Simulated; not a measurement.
# MgSiH (quartet): one geometry, many settings at angle Mg2–Si1–H3 = 72.0°

Aim: run MgSiH (quartet) at one geometry under a spread of methods and options, and see what each costs and gives.

Method: the settings change from run to run; program: unnamed code, Gaussian basis.

21 further runs of the same task are left out: 2 for a known fault of the program, 11 that didn't finish, 8 set aside as unsound or not needed. Runs told in other sessions of the task aren't counted.

**1. The system**

The geometry derives from a PBE0/def2-TZVP stationary point (not a proven minimum). One angle is set to the value named; bond lengths are kept.

3 atoms, charge 0, spin multiplicity 4.

Atoms are counted from 1 here; the program's logs count them from 0.

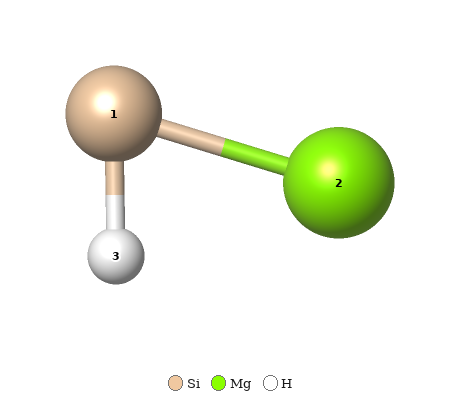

The structure; silicon light orange, magnesium green, hydrogen white; atoms are numbered from 1 in the order of the file.

Geometry (Å):

```
Si   -0.9358    0.0000    0.6467
Mg    1.0699    0.0000   -0.8106
H     0.2750    0.0000    1.5264
```

**2. HF (ROHF)/6-31G**

in.yaml

```yaml
crystal:
  periodic: [false, false, false]
  atoms:
    - {symbol: Si, position_ang: [-0.935782, 0.000000, 0.646676]}
    - {symbol: Mg, position_ang: [1.069933, 0.000000, -0.810561]}
    - {symbol: H, position_ang: [0.274993, 0.000000, 1.526355]}
basis:
  gaussian: {orbitals: 6-31G}
magnetization: {spin_polarized: false, initial_magnetization: 3}
hamiltonian: {xc: hf}
scf: {lower_state_search: full}
output: {orbitals: {seedname: orbitals}}
```

Started as:

```
> dft run in.yaml --threads 1 --pin off --events-out ev --progress --plain --max-ram 2393MiB
```

The log of the run:

```text
Functional definition: HF
  name "HF"
  cite "Fock, Z. Phys. 61, 126 (1930) doi:10.1007/BF01340294"
  parent pbe
  exchange = exact_x
  correlation = 0
304 factors; integrals over basis functions are off by at most 2.0e-4 eV
mean field evaluation 1: about -13304.9777 eV, gradient 6.4e0 eV
mean field evaluation 2: about -13305.0011 eV, gradient 6.4e0 eV
mean field evaluation 4: about -13305.7176 eV, gradient 8.5e-1 eV
mean field evaluation 8: about -13305.7365 eV, gradient 2.0e-2 eV
mean field evaluation 16: about -13293.0541 eV, gradient 1.1e1 eV
mean field evaluation 32: about -13305.7365 eV, gradient 3.3e-3 eV
mean field evaluation 64: about -13305.6085 eV, gradient 8.5e-1 eV
mean field -13305.73651683 eV, -488.9767980415 hartree, gradient 6.1e-5 eV, S^2 3.750000; 6 other end points of the search recorded, 0 dependent functions left out
reference -13305.73651683 eV, -488.9767980415 hartree; 15, 12 occupied and 13, 16 virtual orbitals, 304 factors
Total energy: -13305.73651683 eV, -488.9767980415 hartree
```

Run time: 0.3 s. Hardware: 1 thread of Arm Neoverse V2, shared host.

**3. NEVPT2(3,10)/6-31G**

in.yaml: that of step 2 with these lines changed.

```diff
@@ -9,4 +9,3 @@
 magnetization: {spin_polarized: false, initial_magnetization: 3}
-hamiltonian: {xc: hf}
-scf: {lower_state_search: full}
-output: {orbitals: {seedname: orbitals}}
+hamiltonian: {pseudopotentials: {relativity: scalar}}
+correlation: {method: sc_nevpt2, electrons: outside_noble_gas, active_space: {window: {electrons: 3, orbitals: 10}, states: [{multiplicity: 4, weights: [0.5, 1, 0.5, 0.5]}]}}
```

Launched as before.

The log of the run, shortened:

```text
Functional definition: HF
  name "HF"
  cite "Fock, Z. Phys. 61, 126 (1930) doi:10.1007/BF01340294"
  parent pbe
[...]
562 factors; integrals over basis functions are off by at most 1.6e-7 eV
[...]
mean field -13328.20258328 eV, -489.8024107555 hartree, gradient 2.1e-6 eV, S^2 3.750000; 0 other end points of the search recorded, 0 dependent functions left out
reference -13328.20258328 eV, -489.8024107555 hartree; 15, 12 occupied and 13, 16 virtual orbitals, 562 factors
state -13328.10725990 eV, -489.7989076857 hartree
state -13325.70574802 eV, -489.7106537519 hartree
state -13325.67703611 eV, -489.7095986087 hartree
state -13324.97306993 eV, -489.6837283288 hartree
state -13328.10725990 eV, -489.7989076857 hartree; corrected -13329.22433178 eV, -489.8399593203 hartree
state -13325.70574802 eV, -489.7106537519 hartree; corrected -13326.77568375 eV, -489.7499731647 hartree
state -13325.67703611 eV, -489.7095986087 hartree; corrected -13326.74518951 eV, -489.7488525222 hartree
state -13324.97306993 eV, -489.6837283288 hartree; corrected -13325.95745644 eV, -489.7199038659 hartree
Total energy: -13327.09566905 eV, -489.7617324075 hartree
Relativity: scalar
```

Run time: 2.4 s. Hardware: 1 thread of Arm Neoverse V2, shared host.

From the report: 64 determinants; active occupations (of the averaged states) 0.99, 0.79, 0.60, 0.40, 0.21, 0.01, 0.00, 0.00, 0.00, 0.00.

**4. CCSD/6-31G**

in.yaml

```yaml
crystal:
  periodic: [false, false, false]
  atoms:
    - {symbol: Si, position_ang: [-0.935782, 0.000000, 0.646676]}
    - {symbol: Mg, position_ang: [1.069933, 0.000000, -0.810561]}
    - {symbol: H, position_ang: [0.274993, 0.000000, 1.526355]}
basis:
  gaussian: {orbitals: 6-31G}
magnetization: {spin_polarized: false, initial_magnetization: 3}
hamiltonian: {xc: {name: PBE}}
correlation: {method: ccsd, electrons: valence, diis_vectors: 12}
scf: {lower_state_search: off}
```

Same command.

The log of the run, shortened:

```text
Functional definition: PBE
  name "PBE"
  cite "Perdew, Burke & Ernzerhof, Phys. Rev. Lett. 77, 3865 (1996) doi:10.1103/PhysRevLett.77.3865"
  parent pbe
[...]
304 factors; integrals over basis functions are off by at most 2.0e-4 eV
[...]
mean field -13325.89241445 eV, -489.7175136167 hartree, gradient 3.8e-6 eV, S^2 3.750000; 0 other end points of the search recorded, 0 dependent functions left out
6 core orbitals not correlated: weight in the atoms' cores, before any rotation towards them, 1.000 or more for the frozen orbitals, at most 0.000 for the correlated occupied ones
reference -13305.38935687 eV, -488.9640401483 hartree; 9, 6 occupied and 13, 16 virtual orbitals, 304 factors
second order -1.27325893 eV of doubles, -0.22933360 eV of singles
cycle   1  -1.73934475 eV  change   -2.4e-1 eV  update   5.5e-2
[...]
cycle  12  -1.87962627 eV  change    6.1e-6 eV  update   9.4e-6
Total energy: -13307.26898314 eV, -489.0331151396 hartree
Checks for a lower state left out: stability, starts, cluster_reference, orbital_swaps, neighbouring_geometries, increment
```

Run time: 0.81 s. Hardware: 1 thread of Arm Neoverse V2, shared host.

From the report: correlation -1.8796 eV; T1 0.024; largest double amplitude 0.05. The orbitals are Kohn-Sham ones, so correlation energy and T1 don't compare with those on Hartree-Fock orbitals.

**5. CCSD on ROHF/STO-3G**

in.yaml

```yaml
crystal:
  periodic: [false, false, false]
  atoms:
    - {symbol: Si, position_ang: [-0.935782, 0.000000, 0.646676]}
    - {symbol: Mg, position_ang: [1.069933, 0.000000, -0.810561]}
    - {symbol: H, position_ang: [0.274993, 0.000000, 1.526355]}
basis:
  gaussian: {orbitals: STO-3G}
magnetization: {spin_polarized: false, initial_magnetization: 3}
correlation: {method: ccsd, electrons: outside_noble_gas}
output: {forces: true}
```

Same command.

The log of the run, shortened:

```text
Functional definition: HF
  name "HF"
  cite "Fock, Z. Phys. 61, 126 (1930) doi:10.1007/BF01340294"
  parent pbe
[...]
189 factors; integrals over basis functions are off by at most 2.4e-4 eV
[...]
mean field -13145.20831863 eV, -483.0774955675 hartree, gradient 5.5e-6 eV, S^2 3.750000; 1 other end points of the search recorded, 0 dependent functions left out
[...]
determinant -13145.20831863 eV, -483.0774955675 hartree, with singles and doubles -13146.20548210 eV, -483.1141406491 hartree
determinant -13142.63682756 eV, -482.9829950135 hartree, with singles and doubles -13144.29604787 eV, -483.0439702352 hartree
10 core orbitals not correlated: weight in the atoms' cores, before any rotation towards them, 1.000 or more for the frozen orbitals, at most 0.000 for the correlated occupied ones
reference -13145.20831863 eV, -483.0774955675 hartree; 5, 2 occupied and 4, 7 virtual orbitals, 189 factors
second order -0.61434347 eV of doubles, -0.02555840 eV of singles
cycle   1  -0.99700211 eV  change    1.6e-4 eV  update   1.9e-3
[...]
cycle  10  -0.99734927 eV  change   -7.5e-7 eV  update   6.0e-7
[...]
Total energy: -13146.20566790 eV, -483.1141474771 hartree
Atom 0 at    -0.935782     0.000000     0.646676 Å, force     2.143896     0.000000    -1.457547 eV/Å
Atom 1 at     1.069933     0.000000    -0.810561 Å, force    -1.689309    -0.000000     0.373700 eV/Å
Atom 2 at     0.274993     0.000000     1.526355 Å, force    -0.454587     0.000000     1.083848 eV/Å
Dipole moment:     0.591323     0.000000    -0.577018 e Å
```

It took 0.27 s on 1 thread of Arm Neoverse V2, shared host.

From the report: correlation -0.9973 eV; T1 0.036; largest double amplitude 0.07.

**6. CCSDT on ROHF/6-31G**

in.yaml: that of step 5 with these lines changed.

```diff
@@ -7,5 +7,5 @@
 basis:
-  gaussian: {orbitals: STO-3G}
+  gaussian: {orbitals: 6-31G}
 magnetization: {spin_polarized: false, initial_magnetization: 3}
-correlation: {method: ccsd, electrons: outside_noble_gas}
+correlation: {method: ccsdt, electrons: outside_noble_gas}
 output: {forces: true}
```

Same command.

The log of the run, shortened:

```text
Functional definition: HF
  name "HF"
  cite "Fock, Z. Phys. 61, 126 (1930) doi:10.1007/BF01340294"
  parent pbe
[...]
562 factors; integrals over basis functions are off by at most 1.6e-7 eV
[...]
mean field -13305.73663680 eV, -488.9768024502 hartree, gradient 2.1e-6 eV, S^2 3.750000; 2 other end points of the search recorded, 0 dependent functions left out
determinant -13305.73663680 eV, -488.9768024502 hartree, with singles and doubles -13307.26442589 eV, -489.0329476635 hartree
determinant -13303.66456018 eV, -488.9006550390 hartree, with singles and doubles -13305.71140431 eV, -488.9758751731 hartree
determinant -13303.17289913 eV, -488.8825868285 hartree, with singles and doubles -13304.78464007 eV, -488.9418172155 hartree
10 core orbitals not correlated: weight in the atoms' cores, before any rotation towards them, 1.000 or more for the frozen orbitals, at most 0.000 for the correlated occupied ones
reference -13305.73663680 eV, -488.9768024502 hartree; 5, 2 occupied and 13, 16 virtual orbitals, 562 factors
second order -1.04401516 eV of doubles, -0.03203237 eV of singles
cycle   1  -1.35147180 eV  change   -2.7e-1 eV  update   6.3e-2
[...]
cycle  20  -1.58059064 eV  change    3.1e-7 eV  update   4.3e-7
[...]
Total energy: -13307.31722744 eV, -489.0348880849 hartree
Atom 0 at    -0.935782     0.000000     0.646676 Å, force    -1.382333     0.000000    -0.524933 eV/Å
Atom 1 at     1.069933     0.000000    -0.810561 Å, force     0.482685    -0.000000    -0.688808 eV/Å
Atom 2 at     0.274993     0.000000     1.526355 Å, force     0.899648     0.000000     1.213741 eV/Å
Dipole moment:     0.255952     0.000000    -0.186203 e Å
```

Run time: 3 s. Hardware: 1 thread of Arm Neoverse V2, shared host.

From the report: correlation -1.5806 eV; T1 0.031; largest double amplitude 0.06.

**7. BCCD(T)/cc-pVDZ**

in.yaml: that of step 6 with these lines changed.

```diff
@@ -7,5 +7,5 @@
 basis:
-  gaussian: {orbitals: 6-31G}
+  gaussian: {orbitals: cc-pVDZ}
 magnetization: {spin_polarized: false, initial_magnetization: 3}
-correlation: {method: ccsdt, electrons: outside_noble_gas}
-output: {forces: true}
+hamiltonian: {xc: {name: PBE0}}
+correlation: {method: bccd_t, electrons: valence}
```

Launched as before.

The log of the run, shortened:

```text
Functional definition: PBE0
  name "PBE0"
  cite "Adamo & Barone, J. Chem. Phys. 110, 6158 (1999) doi:10.1063/1.478522"
  cite "Perdew, Burke & Ernzerhof, Phys. Rev. Lett. 77, 3865 (1996) doi:10.1103/PhysRevLett.77.3865"
  parent pbe
[...]
392 factors; integrals over basis functions are off by at most 1.2e-3 eV
[...]
mean field -13328.52458573 eV, -489.8142441273 hartree, gradient 5.4e-6 eV, S^2 3.750000; 2 other end points of the search recorded, 0 dependent functions left out
[...]
6 core orbitals not correlated: weight in the atoms' cores, before any rotation towards them, 1.000 or more for the frozen orbitals, at most 0.000 for the correlated occupied ones
reference -13307.00058770 eV, -489.0232517890 hartree; 9, 6 occupied and 26, 29 virtual orbitals, 392 factors
second order -2.55709822 eV of doubles, -0.17130124 eV of singles
cycle   1  -3.12782330 eV  change   -4.0e-1 eV  update   5.3e-2
[...]
cycle  12  -3.27102732 eV  change    8.9e-7 eV  update   8.0e-6
perturbative correction -0.09811119 eV, -0.0036055198 hartree
Total energy: -13310.36972622 eV, -489.1470653458 hartree
```

It took 3.1 s on 1 thread of Arm Neoverse V2, shared host.

From the report: correlation -3.3691 eV; largest double amplitude 0.04.

**8. CCSD(T) on UHF/6-31G**

in.yaml

```yaml
crystal:
  periodic: [false, false, false]
  atoms:
    - {symbol: Si, position_ang: [-0.935782, 0.000000, 0.646676]}
    - {symbol: Mg, position_ang: [1.069933, 0.000000, -0.810561]}
    - {symbol: H, position_ang: [0.274993, 0.000000, 1.526355]}
basis:
  gaussian: {orbitals: 6-31G}
magnetization: {spin_polarized: true, initial_magnetization: 3}
correlation: {method: ccsd_t, electrons: outside_noble_gas}
accuracy: high
```

Same command.

The log of the run, shortened:

```text
Functional definition: HF
  name "HF"
  cite "Fock, Z. Phys. 61, 126 (1930) doi:10.1007/BF01340294"
  parent pbe
[...]
600 factors; integrals over basis functions are off by at most 3.6e-9 eV
[...]
mean field -13305.79672211 eV, -488.9790105444 hartree, gradient 7.1e-8 eV, S^2 3.760105; 6 other end points of the search recorded, 0 dependent functions left out
determinant -13305.79672211 eV, -488.9790105444 hartree, with singles and doubles -13307.26468216 eV, -489.0329570815 hartree
determinant -13303.84819729 eV, -488.9074035781 hartree, with singles and doubles -13305.74575398 eV, -488.9771375005 hartree
determinant -13303.35984140 eV, -488.8894568304 hartree, with singles and doubles -13304.79415127 eV, -488.9421667457 hartree
determinant -13303.28794215 eV, -488.8868145814 hartree, with singles and doubles -13304.80002064 eV, -488.9423824412 hartree
determinant -13302.61677261 eV, -488.8621495561 hartree, with singles and doubles -13304.00247716 eV, -488.9130732589 hartree
10 core orbitals not correlated: weight in the atoms' cores, before any rotation towards them, 1.000 or more for the frozen orbitals, at most 0.000 for the correlated occupied ones
reference -13305.79672211 eV, -488.9790105444 hartree; 5, 2 occupied and 13, 16 virtual orbitals, 600 factors
second order -1.02709782 eV of doubles, -0.00000000 eV of singles
cycle   1  -1.46780366 eV  change    1.6e-4 eV  update   1.4e-3
[...]
cycle  21  -1.46804480 eV  change   1.7e-11 eV  update  4.5e-10
perturbative correction -0.03634218 eV, -0.0013355505 hartree
Total energy: -13307.30110909 eV, -489.0342957463 hartree
```

Wall time 1 s (1 thread of Arm Neoverse V2, shared host).

From the report: ⟨S²⟩ of the determinant 3.760 (pure quartet: 3.75); correlation -1.5044 eV; T1 0.027; largest double amplitude 0.05.

**9. CCSDT(Q)/B on ROHF/6-31G**

in.yaml

```yaml
crystal:
  periodic: [false, false, false]
  atoms:
    - {symbol: Si, position_ang: [-0.935782, 0.000000, 0.646676]}
    - {symbol: Mg, position_ang: [1.069933, 0.000000, -0.810561]}
    - {symbol: H, position_ang: [0.274993, 0.000000, 1.526355]}
basis:
  gaussian: {orbitals: 6-31G, point_charges: [{charge: -1.00, position_ang: [4.184, 0.450, 0.477]}]}
magnetization: {spin_polarized: false, initial_magnetization: 3}
hamiltonian: {pseudopotentials: {relativity: scalar}}
correlation: {method: ccsdt_q_b, electrons: valence, diis_vectors: 12}
```

Launched as before.

The log of the run, shortened:

```text
Functional definition: HF
  name "HF"
  cite "Fock, Z. Phys. 61, 126 (1930) doi:10.1007/BF01340294"
  parent pbe
[...]
562 factors; integrals over basis functions are off by at most 1.6e-7 eV
[...]
mean field -13328.98399759 eV, -489.8311272017 hartree, gradient 3.0e-6 eV, S^2 3.750000; 2 other end points of the search recorded, 0 dependent functions left out
[...]
determinant -13328.98399759 eV, -489.8311272017 hartree, with singles and doubles -13330.54447080 eV, -489.8884735341 hartree
determinant -13326.89662009 eV, -489.7544174933 hartree, with singles and doubles -13328.83157026 eV, -489.8255256004 hartree
determinant -13326.62441505 eV, -489.7444141427 hartree, with singles and doubles -13328.28843853 eV, -489.8055658777 hartree
6 core orbitals not correlated: weight in the atoms' cores, before any rotation towards them, 1.000 or more for the frozen orbitals, at most 0.000 for the correlated occupied ones
reference -13328.98399759 eV, -489.8311272017 hartree; 9, 6 occupied and 13, 16 virtual orbitals, 562 factors
second order -1.09441016 eV of doubles, -0.03648427 eV of singles
cycle   1  -1.39878590 eV  change   -2.7e-1 eV  update   5.9e-2
[...]
cycle  16  -1.60498376 eV  change   -4.7e-7 eV  update   1.1e-6
perturbative correction -0.00115644 eV, -0.0000424984 hartree
Total energy: -13330.59013779 eV, -489.8901517654 hartree
Relativity: scalar
```

Run time: 6 s. Hardware: 1 thread of Arm Neoverse V2, shared host.

From the report: correlation -1.6061 eV; T1 0.018; largest double amplitude 0.06.

**10. BCCD(T) on UHF/6-31G**

in.yaml

```yaml
crystal:
  periodic: [false, false, false]
  atoms:
    - {symbol: Si, position_ang: [-0.935782, 0.000000, 0.646676]}
    - {symbol: Mg, position_ang: [1.069933, 0.000000, -0.810561]}
    - {symbol: H, position_ang: [0.274993, 0.000000, 1.526355]}
basis:
  gaussian: {orbitals: 6-31G}
magnetization: {spin_polarized: true, initial_magnetization: 3}
correlation: {method: bccd_t, electrons: valence}
output: {forces: true}
```

Same command.

The log of the run, shortened:

```text
Functional definition: HF
  name "HF"
  cite "Fock, Z. Phys. 61, 126 (1930) doi:10.1007/BF01340294"
  parent pbe
[...]
304 factors; integrals over basis functions are off by at most 2.0e-4 eV
[...]
mean field -13305.79660357 eV, -488.9790061882 hartree, gradient 2.0e-6 eV, S^2 3.760106; 5 other end points of the search recorded, 0 dependent functions left out
determinant -13305.79660357 eV, -488.9790061882 hartree, with singles and doubles -13307.33968980 eV, -489.0357135613 hartree
determinant -13303.84807787 eV, -488.9073991897 hartree, with singles and doubles -13305.82007074 eV, -488.9798685910 hartree
determinant -13303.35968378 eV, -488.8894510379 hartree, with singles and doubles -13304.86861372 eV, -488.9449031902 hartree
determinant -13303.28780739 eV, -488.8868096292 hartree, with singles and doubles -13304.87305994 eV, -488.9450665859 hartree
6 core orbitals not correlated: weight in the atoms' cores, before any rotation towards them, 1.000 or more for the frozen orbitals, at most 0.000 for the correlated occupied ones
reference -13305.79660357 eV, -488.9790061882 hartree; 9, 6 occupied and 13, 16 virtual orbitals, 304 factors
second order -1.10413941 eV of doubles, -0.00000000 eV of singles
cycle   1  -1.54083199 eV  change    2.3e-3 eV  update   7.8e-3
[...]
cycle  12  -1.53879545 eV  change    1.4e-8 eV  update   6.4e-7
perturbative correction -0.04156128 eV, -0.0015273488 hartree
[...]
Total energy: -13307.37696029 eV, -489.0370832266 hartree
Atom 0 at    -0.935782     0.000000     0.646676 Å, force    -1.364148     0.000000    -0.537689 eV/Å
Atom 1 at     1.069933     0.000000    -0.810561 Å, force     0.465445     0.000000    -0.677680 eV/Å
Atom 2 at     0.274993     0.000000     1.526355 Å, force     0.898703     0.000000     1.215369 eV/Å
Dipole moment:     0.264936    -0.000000    -0.192754 e Å
```

Run time: 1.6 s. Hardware: 1 thread of Arm Neoverse V2, shared host.

From the report: ⟨S²⟩ of the determinant 3.760 (pure quartet: 3.75); correlation -1.5804 eV; largest double amplitude 0.05.

**11. All runs side by side**

Where basis and cores are those of an earlier FCI/6-31G run (-13307.3190 eV), and the records show the same count of frozen orbitals and kind of state, the miss against it is given; a blank cell means that this couldn't be shown.

```csv
level,correlated,functions,energy (eV),from FCI (meV),time
HF (ROHF)/6-31G,,28,-13305.7365,1582.5,0.3 s
"NEVPT2(3,10)/6-31G (mean of several states, relativity set)",outside noble gas,28,-13327.0957,,2.4 s
CCSD/6-31G (on PBE orbitals),valence,28,-13307.2690,,0.81 s
CCSD on ROHF/STO-3G,outside noble gas,19,-13146.2057,,0.27 s
CCSDT on ROHF/6-31G,outside noble gas,28,-13307.3172,1.8,3 s
BCCD(T)/cc-pVDZ (on PBE0 orbitals),valence,41,-13310.3697,,3.1 s
CCSD(T) on UHF/6-31G,outside noble gas,28,-13307.3011,17.9,1 s
"CCSDT(Q)/B on ROHF/6-31G (beside a point charge, relativity set)",valence,28,-13330.5901,,6 s
BCCD(T) on UHF/6-31G,valence,28,-13307.3770,,1.6 s
```

**12. Results**

| quantity | value |
| --- | --- |
| runs | 9 |
| quickest | CCSD on ROHF/STO-3G, 0.27 s |
| slowest | CCSDT(Q)/B on ROHF/6-31G (beside a point charge, relativity set), 6 s |

In words: Total energies in different bases, with other cores or another treatment of relativity can't be set against each other. CCSDT(Q)/B on ROHF/6-31G (beside a point charge, relativity set) took 22 times as long as CCSD on ROHF/STO-3G; the jobs differ in more than the method. Among the correlated runs with a miss given, it spans +2 to +18 meV. Hartree-Fock, CASSCF and CASCI lack dynamic correlation by design.
